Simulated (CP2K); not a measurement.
**C2H4O2 (acetic acid): HF/STO-3G**

Aim: the vertical ionisation energy of C2H4O2 (acetic acid) at HF/STO-3G, from 2 runs. 

The results are computed with CP2K 2026.2.

1 further run of the same task is left out (set aside as unsound or not needed).

**What is known from experiment.**

Acetic acid, CH₃COOH: gas-phase and matrix-isolation measurements

Gas-phase ¹H NMR gives both a property of the single molecule and the energetics of its pairing. In the monomer the OH proton resonates 3.76 ppm from the CH₃ protons, a difference obtained by extrapolating vapour data at 423 K to zero pressure [1]. A global fit to shifts measured between 25 and 100 °C gives, per mole of cyclic dimer formed, an enthalpy of −15.4 ± 0.5 kcal/mol and an entropy of −36.6 ± 1.5 cal/(mol K) at 1 atm; the fit is worse at lower temperature [1].

Earlier infrared, vapour-density and thermal-conductivity work, quoted in the same paper, puts the dimerisation enthalpy at about −15 kcal/mol [1], in agreement with the NMR result.

Infrared spectroscopy of acetic acid in solid xenon at 10 K shows a narrow band at 3535 cm⁻¹, assigned to the O–H stretch of isolated molecules, with DFT simulations aiding the band identification [2]. Anharmonicity places this fundamental below the harmonic frequency by roughly 200 cm⁻¹.

The vacuum-ultraviolet absorption spectrum of the gas has a band maximum near 148.5 nm, a value quoted from earlier work [2]. This is not an adiabatic excitation energy.

Gas-phase ion energetics, also quoted from earlier work, give a first ionisation energy of 10.62 ± 0.02 eV and a proton affinity of 783 ± 1 kJ/mol, the latter for protonation at the carbonyl oxygen [3].

Sources

[1] "Dimerization of Acetic Acid in the Gas Phase—NMR Experiments and Quantum-Chemical Calculations" (2020, doi:10.3390/molecules25092150)
[2] "UV-photoprocessing of acetic acid (CH3COOH)-bearing interstellar ice analogs" (2023, arXiv:2312.01845)
[3] "Proton affinities and ion enthalpies" (2017, doi:10.1177/1469066717728451)

The runs below aren't set against these values.

## (1) Starting point

The species is C2H4O2 (8 atoms), meant as a singlet with charge 0. SMILES: `CC(=O)O`. Geometry: relaxed at PBE0-D4/def2-TZVP. This is one conformer, not always the lowest.

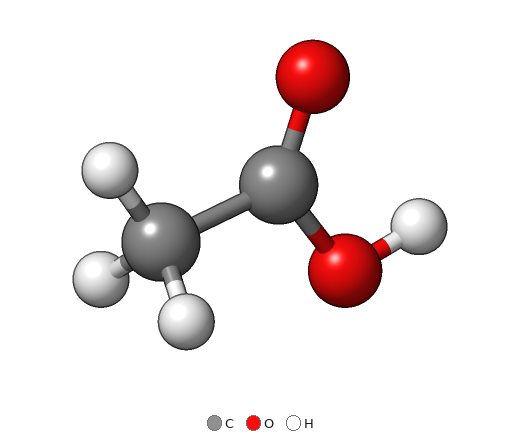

Viewed from a chosen angle; carbon grey, oxygen red, hydrogen white.

## (2) A single-point energy at HF/STO-3G

Contents of job.inp:

```
&global
 project_name job
 run_type ENERGY
 print_level MEDIUM
&end global
&force_eval
 method QS
 &dft
  basis_set_file_name ./sto_3g.basis
  potential_file_name POTENTIAL
  # Quickstep
  &qs
   method GAPW
   eps_default 1.0E-10
  &end qs
  &mgrid
   cutoff 280
   rel_cutoff 50
   ngrids 4
  &end mgrid
  &poisson
   periodic NONE
   poisson_solver WAVELET
  &end poisson
  &scf
   scf_guess ATOMIC
   eps_scf 1.0E-07
   max_scf 100
   added_mos 5
   &diagonalization
    algorithm STANDARD
   &end diagonalization
   &mixing
    method DIRECT_P_MIXING
    alpha 0.4
   &end mixing
  &end scf
  &xc
   &xc_functional NONE
   &end xc_functional
   &hf
    fraction 1
    &screening
     eps_schwarz 1.0E-10
    &end screening
    &memory
     max_memory 1050
    &end memory
   &end hf
  &end xc
  &print
   &moments
    periodic F
    reference COM
    max_moment 1
   &end moments
   &mo ON
    energies T
    occupation_numbers T
    ndigits 6
    &each
     qs_scf 0
    &end each
    add_last NUMERIC
   &end mo
   &lowdin ON
   &end lowdin
   &hirshfeld OFF
   &end hirshfeld
  &end print
 &end dft
 # atoms, cell and kinds
 &subsys
  &cell
   abc 13.6 13.6 13.6
   periodic NONE
  &end cell
  &coord
   C     -0.014500     0.930100    -0.238800
   C      0.292500    -0.474400     0.172400
   O      1.373300    -0.900900     0.472400
   O     -0.812400    -1.243900     0.171800
   H     -0.453400     0.934500    -1.238300
   H     -0.751800     1.361000     0.441100
   H      0.897000     1.521400    -0.227000
   H     -0.530700    -2.127900     0.446200
  &end coord
  &topology
   &center_coordinates
   &end center_coordinates
  &end topology
  &kind C
   basis_set STO-3G
   potential ALL
   lebedev_grid 194
   radial_grid 100
  &end kind
  &kind O
   basis_set STO-3G
   potential ALL
   lebedev_grid 194
   radial_grid 100
  &end kind
  &kind H
   basis_set STO-3G
   potential ALL
   lebedev_grid 194
   radial_grid 100
  &end kind
 &end subsys
&end force_eval
```

Launch:

```console
$ OMP_NUM_THREADS=1 cp2k.psmp -i job.inp -o job.out
```

Log:

```text
CP2K| version string:                                       CP2K version 2026.2
[...]
 GLOBAL| Method name                                                        CP2K
[...]
 GLOBAL| Run type                                                         ENERGY
[...]
 DFT| Spin restricted Kohn-Sham (RKS) calculation                            RKS
 DFT| Multiplicity                                                             1
[...]
 DFT| Charge                                                                   0
[...]
 QS| Method:                                                                GAPW
[...]
 QS| Density cutoff [a.u.]:                                                140.0
[...]
 QS| Relative density cutoff [a.u.]:                                        25.0
[...]
                             - Atoms:                                          8
[...]
                             - Spherical basis functions:                     24
[...]
 Number of electrons:                                                         32
[...]
     1 P_Mix/Diag. 0.40E+00    3.0     1.26238136      -224.5900078161 -2.25E+02
[...]
    19 DIIS/Diag.  0.12E-06    1.6     0.00000008      -224.8051290976 -1.14E-13
  *** SCF run converged in    19 steps ***
[...]
  Overlap energy of the core charge distribution:               0.00000530155099
  Self energy of the core charge distribution:               -209.68762952931704
  Core Hamiltonian energy:                                    -22.93030459228983
  Hartree energy:                                              65.62169132884080
  Exchange-correlation energy:                                  0.00000000000000
  Hartree-Fock Exchange energy:                               -28.50671191316505
[...]
                     Mulliken Population Analysis
 #  Atom  Element  Kind  Atomic population                           Net charge
       1     C        1          6.209008                             -0.209008
       2     C        1          5.666791                              0.333209
       3     O        2          8.282112                             -0.282112
       4     O        2          8.310647                             -0.310647
       5     H        3          0.916505                              0.083495
       6     H        3          0.916498                              0.083502
       7     H        3          0.916014                              0.083986
       8     H        3          0.782426                              0.217574
 # Total charge                             32.000000                 -0.000000
[...]
  Dipole moment [Debye]
    X= -0.8145314E+00 Y=  0.1936309E+00 Z= -0.1937567E+00  Total=      0.8593579
 ENERGY| Total FORCE_EVAL ( QS ) energy [hartree]           -224.805129097625041
[...]
```

It took 37 s on 1 thread of Intel Xeon Platinum 8488C (Sapphire Rapids), shared host; peak memory 1 GiB.

## (3) The doublet cation, same level

Contents of calc.inp:

```
&GLOBAL
  PROJECT calc
  RUN_TYPE ENERGY
  PRINT_LEVEL MEDIUM
&END GLOBAL

&FORCE_EVAL
  METHOD QUICKSTEP
  &DFT
    BASIS_SET_FILE_NAME ./sto_3g.basis
    POTENTIAL_FILE_NAME POTENTIAL
    CHARGE 1
    MULTIPLICITY 2
    SPIN_POLARIZED T
    &QS
      METHOD GAPW
      EPS_DEFAULT 1.0E-10
    &END QS
    ! real-space grids
    &MGRID
      CUTOFF 280
      REL_CUTOFF 50
      NGRIDS 4
    &END MGRID
    ! isolated system
    &POISSON
      PERIODIC NONE
      POISSON_SOLVER WAVELET
    &END POISSON
    ! self-consistent field
    &SCF
      SCF_GUESS ATOMIC
      EPS_SCF 1.0E-06
      MAX_SCF 30
      &OT ON
        MINIMIZER CG
        PRECONDITIONER FULL_ALL
      &END OT
      &OUTER_SCF
        EPS_SCF 1.0E-06
        MAX_SCF 5
      &END OUTER_SCF
    &END SCF
    ! exchange and correlation
    &XC
      &XC_FUNCTIONAL NONE
      &END XC_FUNCTIONAL
      ! exact exchange
      &HF
        FRACTION 1
        &SCREENING
          EPS_SCHWARZ 1.0E-10
          SCREEN_ON_INITIAL_P F
        &END SCREENING
        &INTERACTION_POTENTIAL
          POTENTIAL_TYPE COULOMB
        &END INTERACTION_POTENTIAL
        &MEMORY
          MAX_MEMORY 1050
        &END MEMORY
      &END HF
    &END XC
    &PRINT
      &MOMENTS
        PERIODIC F
        REFERENCE COM
        MAX_MOMENT 1
      &END MOMENTS
      &MO_CUBES
        NLUMO 5
        NHOMO -1
        WRITE_CUBE F
      &END MO_CUBES
      &LOWDIN ON
      &END LOWDIN
      &HIRSHFELD OFF
      &END HIRSHFELD
    &END PRINT
  &END DFT
  ! atoms, cell and kinds
  &SUBSYS
    &CELL
      ABC [angstrom] 13.6 13.6 13.6
      PERIODIC NONE
    &END CELL
    &COORD
      UNIT bohr
      C     -0.0274010     1.7576343    -0.4512666
      C      0.5527449    -0.8964861     0.3257888
      O      2.5951609    -1.7024543     0.8927066
      O     -1.5352135    -2.3506303     0.3246549
      H     -0.8568018     1.7659491    -2.3400479
      H     -1.4206961     2.5719173     0.8335582
      H      1.6950843     2.8750293    -0.4289678
      H     -1.0028777    -4.0211482     0.8431958
    &END COORD
    &TOPOLOGY
      &CENTER_COORDINATES
      &END CENTER_COORDINATES
    &END TOPOLOGY
    &KIND C
      BASIS_SET STO-3G
      POTENTIAL ALL
      LEBEDEV_GRID 194
      RADIAL_GRID 100
    &END KIND
    &KIND O
      BASIS_SET STO-3G
      POTENTIAL ALL
      LEBEDEV_GRID 194
      RADIAL_GRID 100
    &END KIND
    &KIND H
      BASIS_SET STO-3G
      POTENTIAL ALL
      LEBEDEV_GRID 194
      RADIAL_GRID 100
    &END KIND
  &END SUBSYS
&END FORCE_EVAL
```

Launch:

```console
$ OMP_NUM_THREADS=1 cp2k.psmp -i calc.inp -o calc.out
```

Log (excerpt; [...] marks lines left out):

```text
CP2K| version string:                                       CP2K version 2026.2
[...]
 GLOBAL| Method name                                                        CP2K
[...]
 GLOBAL| Run type                                                         ENERGY
[...]
 DFT| Spin unrestricted (spin-polarized) Kohn-Sham calculation               UKS
 DFT| Multiplicity                                                             2
[...]
 DFT| Charge                                                                   1
[...]
 QS| Method:                                                                GAPW
[...]
 QS| Density cutoff [a.u.]:                                                140.0
[...]
 QS| Relative density cutoff [a.u.]:                                        25.0
[...]
                             - Atoms:                                          8
[...]
                             - Spherical basis functions:                     24
[...]
 Number of electrons:                                                         16
[...]
     1 OT CG       0.15E+00    3.6     0.23302019      -213.9656567730 -2.14E+02
[...]
     9 OT CG       0.91E+00    2.1     0.00000058      -224.5598145718 -7.04E-10
  *** SCF run converged in     9 steps ***
[...]
  Overlap energy of the core charge distribution:               0.00000530155201
  Self energy of the core charge distribution:               -209.68762952931704
  Core Hamiltonian energy:                                    -24.52168563201279
  Hartree energy:                                              67.30312641334132
  Exchange-correlation energy:                                  0.00000000000000
  Hartree-Fock Exchange energy:                               -27.95854059972606
[...]
                     Mulliken Population Analysis
 #  Atom  Element  Kind  Atomic population (alpha,beta) Net charge  Spin moment
       1     C        1         3.144859     3.046634    -0.191493     0.098225
       2     C        1         2.652978     2.886742     0.460280    -0.233764
       3     O        2         4.485295     3.425209     0.089497     1.060086
       4     O        2         4.131961     4.034278    -0.166238     0.097683
[...]
  Dipole moment [Debye]
    X=  0.3275037E+00 Y= -0.4045189E+00 Z=  0.1606505E+00  Total=      0.5447044
[...]
 HOMO - LUMO gap [eV] :   16.009507
 ENERGY| Total FORCE_EVAL ( QS ) energy [hartree]           -224.559814571769010
[...]
```

Wall time 2.7 min (1 thread of Intel Xeon Platinum 8488C (Sapphire Rapids), shared host); peak memory 1.1 GiB.

## (4) Results

Level: HF/STO-3G.

```
                                          quantity          value
                      singlet C2H4O2: total energy  -224.80513 Eh
                     singlet C2H4O2: dipole moment         0.86 D
                       singlet C2H4O2: HOMO energy       -9.38 eV
                       singlet C2H4O2: LUMO energy        8.58 eV
                     singlet C2H4O2: HOMO–LUMO gap       17.95 eV
                      doublet cation: total energy  -224.55981 Eh
doublet cation: HOMO energy (highest over α and β)      -20.06 eV
 doublet cation: LUMO energy (lowest over α and β)       -4.05 eV
                              doublet cation: ⟨S²⟩          0.770
vertical ionisation energy (to the doublet cation)       6.675 eV
```

In words: The vertical ionisation energy comes to 6.68 eV (644 kJ/mol). −ε(HOMO) before ionisation, 9.38 eV, is 2.70 eV above this ionisation energy. In a minimal basis such a difference can be off by several eV, whatever the method.
